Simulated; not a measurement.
# C4H2F8: one molecule under many settings

How do the results and run time of C4H2F8 respond when the settings are drawn wide?

Computed with an electronic-structure code, Gaussian basis. Level: the settings change from run to run.

## Step 1: The molecule

The structure was relaxed beforehand with PBE0-D4 in a triple-zeta def2 set.

SMILES `FCC(F)(F)C(F)(F)C(F)(F)F`, 14 atoms, charge 0, spin multiplicity 1.

Atoms are counted from 1 here; the program's logs count them from 0.

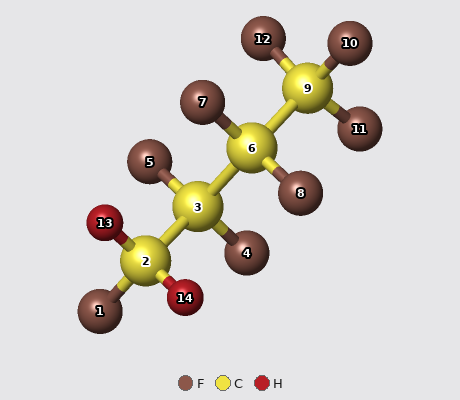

The geometry (fluorine brown, carbon yellow, hydrogen red); atoms are numbered from 1 in the order of the file.

As a file:

```csv
atom,x (Å),y (Å),z (Å)
F1,-1.5979,0.9461,2.4148
C2,-0.4073,0.7579,1.7745
C3,-0.6831,0.1297,0.4181
F4,-1.3261,-1.0420,0.5757
F5,-1.4710,0.9400,-0.3131
C6,0.6286,-0.1247,-0.3618
F7,1.2709,1.0482,-0.5024
F8,1.4002,-0.9485,0.3682
C9,0.4850,-0.7493,-1.7747
F10,1.6987,-0.9098,-2.2899
F11,-0.1078,-1.9318,-1.7101
F12,-0.2124,0.0444,-2.5730
H13,0.0877,1.7213,1.6369
H14,0.2217,0.0891,2.3657
```

## Step 2: revPBE0/def2-mTZVPP

Set apart from the defaults: charge -1, multiplicity 2, D4 dispersion, the search for lower states set to off.

Contents of in.yaml:

```yaml
crystal:
  periodic: [false, false, false]
  atoms:
    - {symbol: F, position_ang: [-1.597944, 0.946067, 2.414751]}
    - {symbol: C, position_ang: [-0.407297, 0.757865, 1.774452]}
    - {symbol: C, position_ang: [-0.683088, 0.129736, 0.418068]}
    - {symbol: F, position_ang: [-1.326097, -1.041971, 0.575731]}
    - {symbol: F, position_ang: [-1.471012, 0.940033, -0.313129]}
    - {symbol: C, position_ang: [0.628594, -0.124657, -0.361781]}
    - {symbol: F, position_ang: [1.270901, 1.048194, -0.502378]}
    - {symbol: F, position_ang: [1.400231, -0.948538, 0.368172]}
    - {symbol: C, position_ang: [0.484984, -0.749305, -1.774678]}
    - {symbol: F, position_ang: [1.698744, -0.909774, -2.289927]}
    - {symbol: F, position_ang: [-0.107805, -1.931777, -1.710127]}
    - {symbol: F, position_ang: [-0.212410, 0.044409, -2.572991]}
    - {symbol: H, position_ang: [0.087736, 1.721276, 1.636923]}
    - {symbol: H, position_ang: [0.221664, 0.089142, 2.365712]}
basis:
  gaussian: {orbitals: def2-mTZVPP}
total_charge: -1
magnetization: {spin_polarized: true, initial_magnetization: 1}
hamiltonian: {xc: {name: revPBE0}, dispersion: d4}
scf: {lower_state_search: off}
output: {forces: true}
```

Started as:

```
> dft run in.yaml --threads 4 --pin off --events-out ev --progress --plain --max-ram 46080MiB --backend cuda --devices 0, --max-vram 37GiB
```

Output, cut to the lines that bear on the results:

```text
Functional definition: revPBE0
  name "revPBE0"
  cite "Zhang & Yang, Phys. Rev. Lett. 80, 890 (1998) doi:10.1103/PhysRevLett.80.890"
  cite "Adamo & Barone, J. Chem. Phys. 110, 6158 (1999) doi:10.1063/1.478522"
  cite "Perdew, Burke & Ernzerhof, Phys. Rev. Lett. 77, 3865 (1996) doi:10.1103/PhysRevLett.77.3865"
[...]
2156 factors; their error is unknown
[...]
mean field -25910.46109697 eV, -952.1918825724 hartree, gradient 9.0e-6 eV, S^2 0.751442; 0 other end points of the search recorded, 0 dependent functions left out
[...]
reference -25910.46113063 eV, -952.1918838092 hartree; 50, 49 occupied and 228, 229 virtual orbitals, 2156 factors
Total energy: -25911.31497250 eV, -952.2232619192 hartree
Atom 0 at    -1.597944     0.946067     2.414751 Å, force    -3.611414     1.013648     2.932383 eV/Å
Atom 1 at    -0.407297     0.757865     1.774452 Å, force     2.390406    -1.186204    -3.098889 eV/Å
Atom 2 at    -0.683088     0.129736     0.418068 Å, force     2.958527     1.372217     2.528841 eV/Å
Atom 3 at    -1.326097    -1.041971     0.575731 Å, force    -0.627236    -2.037323     0.206157 eV/Å
Atom 4 at    -1.471012     0.940033    -0.313129 Å, force    -0.866054     1.405457    -1.327968 eV/Å
Atom 5 at     0.628594    -0.124657    -0.361781 Å, force    -3.199079    -0.724235    -1.049767 eV/Å
Atom 6 at     1.270901     1.048194    -0.502378 Å, force     0.705057     1.899622    -0.811951 eV/Å
Atom 7 at     1.400231    -0.948538     0.368172 Å, force     0.905893    -1.752129     0.777135 eV/Å
Atom 8 at     0.484984    -0.749305    -1.774678 Å, force     0.146752     1.503911     3.287615 eV/Å
Atom 9 at     1.698744    -0.909774    -2.289927 Å, force     1.941776    -0.872638    -2.182471 eV/Å
Atom 10 at    -0.107805    -1.931777    -1.710127 Å, force    -0.243706    -1.183996    -0.352304 eV/Å
Atom 11 at    -0.212410     0.044409    -2.572991 Å, force    -0.348350     0.505747    -1.071320 eV/Å
Atom 12 at     0.087736     1.721276     1.636923 Å, force    -0.084858     0.164339     0.017491 eV/Å
Atom 13 at     0.221664     0.089142     2.365712 Å, force    -0.067715    -0.108419     0.145047 eV/Å
Dipole moment:     0.393868    -0.214213    -0.553496 e Å
Checks for a lower state left out: stability, starts, cluster_reference, orbital_swaps, neighbouring_geometries, increment
```

It took 5.5 s on 1 × H100 (card shared with other runs) with 4 threads of AMD EPYC 7R13, shared host; peak host memory 1.1 GiB.

Largest force 4.761 eV/Å, ⟨S²⟩ 0.751.

## Step 3: SVWN5/def2-TZVPD

Set apart from the defaults: finite nuclei, the search for lower states set to off.

in.yaml: that of step 2 with these lines changed.

```diff
@@ -18,6 +18,4 @@
 basis:
-  gaussian: {orbitals: def2-mTZVPP}
-total_charge: -1
-magnetization: {spin_polarized: true, initial_magnetization: 1}
-hamiltonian: {xc: {name: revPBE0}, dispersion: d4}
+  gaussian: {orbitals: def2-TZVPD, nuclear_model: gaussian}
+hamiltonian: {xc: {name: SVWN5}}
 scf: {lower_state_search: off}
```

Launched as before.

Output, cut to the lines that bear on the results:

```text
Functional definition: SVWN5
  name "SVWN5"
  cite "Dirac, Proc. Camb. Phil. Soc. 26, 376 (1930) doi:10.1017/S0305004100016108"
  cite "Slater, Phys. Rev. 81, 385 (1951) doi:10.1103/PhysRev.81.385"
  cite "Vosko, Wilk & Nusair, Can. J. Phys. 58, 1200 (1980) doi:10.1139/p80-159"
[...]
2374 factors; their error is unknown
[...]
mean field -25753.17716607 eV, -946.4118047226 hartree, gradient 8.1e-6 eV, S^2 0.000000; 0 other end points of the search recorded, 0 dependent functions left out
[...]
reference -25753.17724103 eV, -946.4118074774 hartree; 49, 49 occupied and 437, 437 virtual orbitals, 2374 factors
Total energy: -25753.17724103 eV, -946.4118074774 hartree
Atom 0 at    -1.597944     0.946067     2.414751 Å, force     0.035941    -0.036985    -0.090096 eV/Å
Atom 1 at    -0.407297     0.757865     1.774452 Å, force    -0.463756    -0.182921    -0.323040 eV/Å
[...]
Atom 6 at     1.270901     1.048194    -0.502378 Å, force    -0.054116    -0.005245    -0.003333 eV/Å
Atom 7 at     1.400231    -0.948538     0.368172 Å, force    -0.054002    -0.004305    -0.004588 eV/Å
Atom 8 at     0.484984    -0.749305    -1.774678 Å, force    -0.027912     0.065886     0.154767 eV/Å
Atom 9 at     1.698744    -0.909774    -2.289927 Å, force     0.049536     0.019338     0.038747 eV/Å
Atom 10 at    -0.107805    -1.931777    -1.710127 Å, force    -0.032439    -0.023767     0.069426 eV/Å
Atom 11 at    -0.212410     0.044409    -2.572991 Å, force    -0.037253     0.063451     0.031580 eV/Å
Atom 12 at     0.087736     1.721276     1.636923 Å, force     0.202684     0.340420    -0.087229 eV/Å
Atom 13 at     0.221664     0.089142     2.365712 Å, force     0.251091    -0.261817     0.181685 eV/Å
Dipole moment:     0.296138     0.106681     0.183801 e Å
Checks for a lower state left out: stability, starts, cluster_reference, orbital_swaps, neighbouring_geometries, increment
```

Run time: 3.7 s. Hardware: 1 × H100 (card shared with other runs) with 4 threads of AMD EPYC 7R13, shared host; peak host memory 1.1 GiB.

Largest force 0.594 eV/Å, dipole 1.75 D.

## Step 4: revPBE/cc-pVDZ

This run has charge -1, multiplicity 2, atoms shaken by 0.03 Å, D4 dispersion.

Contents of in.yaml:

```yaml
crystal:
  periodic: [false, false, false]
  atoms:
    - {symbol: F, position_ang: [-1.609159, 0.985576, 2.434342]}
    - {symbol: C, position_ang: [-0.431363, 0.758149, 1.794524]}
    - {symbol: C, position_ang: [-0.590486, 0.140938, 0.359870]}
    - {symbol: F, position_ang: [-1.306223, -1.094924, 0.556596]}
    - {symbol: F, position_ang: [-1.423779, 0.930603, -0.364418]}
    - {symbol: C, position_ang: [0.596242, -0.090653, -0.398160]}
    - {symbol: F, position_ang: [1.319627, 1.023634, -0.461869]}
    - {symbol: F, position_ang: [1.408050, -0.903555, 0.346120]}
    - {symbol: C, position_ang: [0.485578, -0.798694, -1.791561]}
    - {symbol: F, position_ang: [1.704140, -0.990286, -2.311786]}
    - {symbol: F, position_ang: [-0.091503, -1.908316, -1.676341]}
    - {symbol: F, position_ang: [-0.166048, 0.039805, -2.579592]}
    - {symbol: H, position_ang: [0.135839, 1.744808, 1.652734]}
    - {symbol: H, position_ang: [0.244944, 0.115212, 2.323320]}
basis:
  gaussian: {orbitals: cc-pVDZ}
total_charge: -1
magnetization: {spin_polarized: true, initial_magnetization: 1}
hamiltonian: {xc: {name: revPBE}, dispersion: d4}
output: {forces: true}
```

Started as:

```
> dft run in.yaml --threads 4 --pin off --events-out ev --progress --plain --max-ram 46080MiB --backend cpu
```

Output, cut to the lines that bear on the results:

```text
Functional definition: revPBE
  name "revPBE"
  cite "Zhang & Yang, Phys. Rev. Lett. 80, 890 (1998) doi:10.1103/PhysRevLett.80.890"
  cite "Perdew, Burke & Ernzerhof, Phys. Rev. Lett. 77, 3865 (1996) doi:10.1103/PhysRevLett.77.3865"
[...]
1924 factors; their error is unknown
[...]
mean field -25903.99856769 eV, -951.9543890017 hartree, gradient 9.3e-6 eV, S^2 0.750880; 7 other end points of the search recorded, 0 dependent functions left out
[...]
reference -25903.99859671 eV, -951.9543900684 hartree; 50, 49 occupied and 128, 129 virtual orbitals, 1924 factors
Total energy: -25905.26952323 eV, -952.0010957562 hartree
Atom 0 at    -1.609159     0.985576     2.434342 Å, force    -3.085104     1.041098     2.619633 eV/Å
Atom 1 at    -0.431363     0.758149     1.794524 Å, force     2.528467    -0.393799    -4.711395 eV/Å
[...]
Atom 4 at    -1.423779     0.930603    -0.364418 Å, force    -1.120352     1.987403    -1.275978 eV/Å
Atom 5 at     0.596242    -0.090653    -0.398160 Å, force    -1.221717    -3.371431    -0.269519 eV/Å
Atom 6 at     1.319627     1.023634    -0.461869 Å, force     2.082347     4.283602    -1.826146 eV/Å
Atom 7 at     1.408050    -0.903555     0.346120 Å, force     1.051135    -2.374042     1.166656 eV/Å
Atom 8 at     0.485578    -0.798694    -1.791561 Å, force     1.900315     5.256079     3.865994 eV/Å
Atom 9 at     1.704140    -0.990286    -2.311786 Å, force     2.893724    -1.023932    -2.302290 eV/Å
Atom 10 at    -0.091503    -1.908316    -1.676341 Å, force    -2.418612    -4.965539    -0.195002 eV/Å
Atom 11 at    -0.166048     0.039805    -2.579592 Å, force    -1.434022     1.143162    -2.339268 eV/Å
Atom 12 at     0.135839     1.744808     1.652734 Å, force    -0.769039     0.014376     0.266635 eV/Å
Atom 13 at     0.244944     0.115212     2.323320 Å, force     0.617616    -0.980752     0.923196 eV/Å
Dipole moment:     0.362895    -0.213849    -0.569117 e Å
```

Wall time 9.6 s (4 threads of AMD EPYC 7R13, shared host); peak memory 0.44 GiB.

Largest force 6.796 eV/Å, ⟨S²⟩ 0.751.

## Step 5: B97/def2-TZVP

Set apart from the defaults: atoms shaken by 0.03 Å, the search for lower states set to full.

Contents of in.yaml:

```yaml
crystal:
  periodic: [false, false, false]
  atoms:
    - {symbol: F, position_ang: [-1.616410, 0.940161, 2.388715]}
    - {symbol: C, position_ang: [-0.388157, 0.713545, 1.732089]}
    - {symbol: C, position_ang: [-0.746925, 0.158090, 0.378996]}
    - {symbol: F, position_ang: [-1.355687, -1.059322, 0.567855]}
    - {symbol: F, position_ang: [-1.440515, 0.924427, -0.275101]}
    - {symbol: C, position_ang: [0.598253, -0.103920, -0.367014]}
    - {symbol: F, position_ang: [1.216208, 1.033481, -0.519263]}
    - {symbol: F, position_ang: [1.402584, -0.967757, 0.366522]}
    - {symbol: C, position_ang: [0.478631, -0.781544, -1.751936]}
    - {symbol: F, position_ang: [1.726759, -0.942742, -2.331251]}
    - {symbol: F, position_ang: [-0.155952, -1.931590, -1.720548]}
    - {symbol: F, position_ang: [-0.188247, 0.056357, -2.560268]}
    - {symbol: H, position_ang: [0.018111, 1.741303, 1.645973]}
    - {symbol: H, position_ang: [0.264877, 0.080061, 2.360420]}
basis:
  gaussian: {orbitals: def2-TZVP}
hamiltonian: {xc: {name: B97}}
scf: {lower_state_search: full}
output: {forces: true}
```

Started as:

```
> dft run in.yaml --threads 4 --pin off --events-out ev --progress --plain --max-ram 46080MiB --backend cuda --devices 0, --max-vram 37GiB
```

Output, cut to the lines that bear on the results:

```text
Functional definition: B97
  name "B97"
  cite "Becke, J. Chem. Phys. 107, 8554 (1997) doi:10.1063/1.475007"
[...]
      + integral(e_c_pw_opposite_spin*poly(b97_u_opposite, cos0, cos1, cos2))
2056 factors; their error is unknown
[...]
mean field -25917.10654167 eV, -952.4360981605 hartree, gradient 5.3e-5 eV, S^2 0.000000; 0 other end points of the search recorded, 0 dependent functions left out
[...]
reference -25917.10656137 eV, -952.4360988847 hartree; 49, 49 occupied and 335, 335 virtual orbitals, 2056 factors
Total energy: -25917.10656137 eV, -952.4360988847 hartree
Atom 0 at    -1.616410     0.940161     2.388715 Å, force     0.479061    -0.459758     0.005812 eV/Å
Atom 1 at    -0.388157     0.713545     1.732089 Å, force    -0.814937     1.619361     1.695659 eV/Å
Atom 2 at    -0.746925     0.158090     0.378996 Å, force     4.561532    -4.443105     3.338492 eV/Å
[...]
Atom 4 at    -1.440515     0.924427    -0.275101 Å, force    -4.175796     3.841873    -3.413929 eV/Å
Atom 5 at     0.598253    -0.103920    -0.367014 Å, force     0.382250    -2.643144     0.095553 eV/Å
Atom 6 at     1.216208     1.033481    -0.519263 Å, force     0.963804     1.564038    -0.110918 eV/Å
Atom 7 at     1.402584    -0.967757     0.366522 Å, force    -0.585836     0.716658    -0.076433 eV/Å
Atom 8 at     0.478631    -0.781544    -1.751936 Å, force     0.861149     0.667507    -1.518879 eV/Å
Atom 9 at     1.726759    -0.942742    -2.331251 Å, force    -1.287324    -0.096529     0.961126 eV/Å
Atom 10 at    -0.155952    -1.931590    -1.720548 Å, force     0.182821    -0.361301     0.069611 eV/Å
Atom 11 at    -0.188247     0.056357    -2.560268 Å, force    -0.161973    -0.044020    -0.131111 eV/Å
Atom 12 at     0.018111     1.741303     1.645973 Å, force     0.303371    -0.640088    -0.227404 eV/Å
Atom 13 at     0.264877     0.080061     2.360420 Å, force    -0.422951     0.107717    -0.468793 eV/Å
Dipole moment:     0.203682     0.217383     0.153420 e Å
```

It took 5.5 s on 1 × H100 (card shared with other runs) with 4 threads of AMD EPYC 7R13, shared host; peak host memory 1.1 GiB.

Largest force 7.190 eV/Å, dipole 1.61 D.

## Step 6: BLYP/def2-mTZVPP

Set apart from the defaults: charge +1, multiplicity 2, atoms shaken by 0.03 Å, density fitting with def2-universal-jkfit, finite nuclei, D3(BJ) with three-body dispersion.

Contents of in.yaml:

```yaml
crystal:
  periodic: [false, false, false]
  atoms:
    - {symbol: F, position_ang: [-1.644752, 0.967298, 2.391471]}
    - {symbol: C, position_ang: [-0.434272, 0.732900, 1.760638]}
    - {symbol: C, position_ang: [-0.668547, 0.160629, 0.451585]}
    - {symbol: F, position_ang: [-1.341568, -1.001870, 0.546496]}
    - {symbol: F, position_ang: [-1.400935, 0.982664, -0.315072]}
    - {symbol: C, position_ang: [0.660169, -0.109680, -0.390407]}
    - {symbol: F, position_ang: [1.263640, 1.089646, -0.491298]}
    - {symbol: F, position_ang: [1.400382, -0.950180, 0.351190]}
    - {symbol: C, position_ang: [0.497973, -0.728433, -1.830765]}
    - {symbol: F, position_ang: [1.681622, -0.914948, -2.240233]}
    - {symbol: F, position_ang: [-0.079037, -1.977507, -1.756037]}
    - {symbol: F, position_ang: [-0.250544, 0.052183, -2.542315]}
    - {symbol: H, position_ang: [0.076430, 1.697247, 1.600689]}
    - {symbol: H, position_ang: [0.201980, 0.035402, 2.398517]}
basis:
  gaussian: {orbitals: def2-mTZVPP, fitting: {mean_field: def2-universal-jkfit}, nuclear_model: gaussian}
total_charge: 1
magnetization: {spin_polarized: true, initial_magnetization: 1}
hamiltonian: {xc: {name: BLYP}, dispersion: d3bjatm}
output: {forces: true}
```

The command is unchanged.

Output, cut to the lines that bear on the results:

```text
Functional definition: BLYP
  name "BLYP"
  cite "Becke, Phys. Rev. A 38, 3098 (1988) doi:10.1103/PhysRevA.38.3098"
  cite "Lee, Yang & Parr, Phys. Rev. B 37, 785 (1988) doi:10.1103/PhysRevB.37.785"
[...]
952 factors; integrals over basis functions are off by at most 1.6e0 eV
[...]
mean field -25911.08294342 eV, -952.2147350079 hartree, gradient 7.5e-6 eV, S^2 0.750651; 6 other end points of the search recorded, 0 dependent functions left out
[...]
reference -25911.08325107 eV, -952.2147463138 hartree; 49, 48 occupied and 229, 230 virtual orbitals, 952 factors
Total energy: -25911.71227070 eV, -952.2378623589 hartree
Atom 0 at    -1.644752     0.967298     2.391471 Å, force     0.310667    -0.191703    -0.323895 eV/Å
Atom 1 at    -0.434272     0.732900     1.760638 Å, force     1.841080     1.210768     4.124122 eV/Å
[...]
Atom 4 at    -1.400935     0.982664    -0.315072 Å, force    -0.369532     0.663137    -0.378798 eV/Å
Atom 5 at     0.660169    -0.109680    -0.390407 Å, force     1.525401     0.475334     2.035277 eV/Å
Atom 6 at     1.263640     1.089646    -0.491298 Å, force     0.225813    -0.044837    -0.192152 eV/Å
Atom 7 at     1.400382    -0.950180     0.351190 Å, force     0.256024    -0.034658    -0.013507 eV/Å
Atom 8 at     0.497973    -0.728433    -1.830765 Å, force    -2.510560    -2.477122     0.585657 eV/Å
Atom 9 at     1.681622    -0.914948    -2.240233 Å, force     3.229883     0.335631    -1.528088 eV/Å
Atom 10 at    -0.079037    -1.977507    -1.756037 Å, force    -0.359835     0.533801     0.540161 eV/Å
Atom 11 at    -0.250544     0.052183    -2.542315 Å, force    -0.673481     1.229792    -1.183261 eV/Å
Atom 12 at     0.076430     1.697247     1.600689 Å, force    -0.014980     0.085665     0.101086 eV/Å
Atom 13 at     0.201980     0.035402     2.398517 Å, force    -0.684354     0.540231    -0.621832 eV/Å
Dipole moment:     0.279264     0.305694     0.492665 e Å
```

Wall time 8.5 s (1 × H100 (card shared with other runs) with 4 threads of AMD EPYC 7R13, shared host); peak host memory 0.87 GiB.

Largest force 4.676 eV/Å, ⟨S²⟩ 0.751.

## Step 7: RPA/def2-TZVP

This run has charge +1, multiplicity 2, restricted open-shell orbitals, correlated electrons set to outside_noble_gas.

Contents of in.yaml:

```yaml
crystal:
  periodic: [false, false, false]
  atoms:
    - {symbol: F, position_ang: [-1.597944, 0.946067, 2.414751]}
    - {symbol: C, position_ang: [-0.407297, 0.757865, 1.774452]}
    - {symbol: C, position_ang: [-0.683088, 0.129736, 0.418068]}
    - {symbol: F, position_ang: [-1.326097, -1.041971, 0.575731]}
    - {symbol: F, position_ang: [-1.471012, 0.940033, -0.313129]}
    - {symbol: C, position_ang: [0.628594, -0.124657, -0.361781]}
    - {symbol: F, position_ang: [1.270901, 1.048194, -0.502378]}
    - {symbol: F, position_ang: [1.400231, -0.948538, 0.368172]}
    - {symbol: C, position_ang: [0.484984, -0.749305, -1.774678]}
    - {symbol: F, position_ang: [1.698744, -0.909774, -2.289927]}
    - {symbol: F, position_ang: [-0.107805, -1.931777, -1.710127]}
    - {symbol: F, position_ang: [-0.212410, 0.044409, -2.572991]}
    - {symbol: H, position_ang: [0.087736, 1.721276, 1.636923]}
    - {symbol: H, position_ang: [0.221664, 0.089142, 2.365712]}
basis:
  gaussian: {orbitals: def2-TZVP}
total_charge: 1
magnetization: {spin_polarized: false, initial_magnetization: 1}
hamiltonian: {xc: {name: PBE0}}
correlation: {method: rpa, electrons: outside_noble_gas}
```

Same command.

Output, cut to the lines that bear on the results:

```text
Functional definition: PBE0
  name "PBE0"
  cite "Adamo & Barone, J. Chem. Phys. 110, 6158 (1999) doi:10.1063/1.478522"
  cite "Perdew, Burke & Ernzerhof, Phys. Rev. Lett. 77, 3865 (1996) doi:10.1103/PhysRevLett.77.3865"
  parent pbe
[...]
2604 factors; integrals over basis functions are off by at most 1.0e-3 eV
[...]
mean field -25889.16964611 eV, -951.4094361850 hartree, gradient 8.1e-6 eV, S^2 0.750000; 3 other end points of the search recorded, 0 dependent functions left out
[...]
12 core orbitals not correlated: weight in the atoms' cores, before any rotation towards them, 1.000 or more for the frozen orbitals, at most 0.000 for the correlated occupied ones
reference -25795.56542997 eV, -947.9695446892 hartree; 37, 36 occupied and 335, 336 virtual orbitals, 2604 factors
Total energy: -25895.02250294 eV, -951.6245247064 hartree
```

It took 16 s on 1 × H100 (card shared with other runs) with 4 threads of AMD EPYC 7R13, shared host; peak host memory 1.9 GiB.

(Part 1 of 2 ends here.)
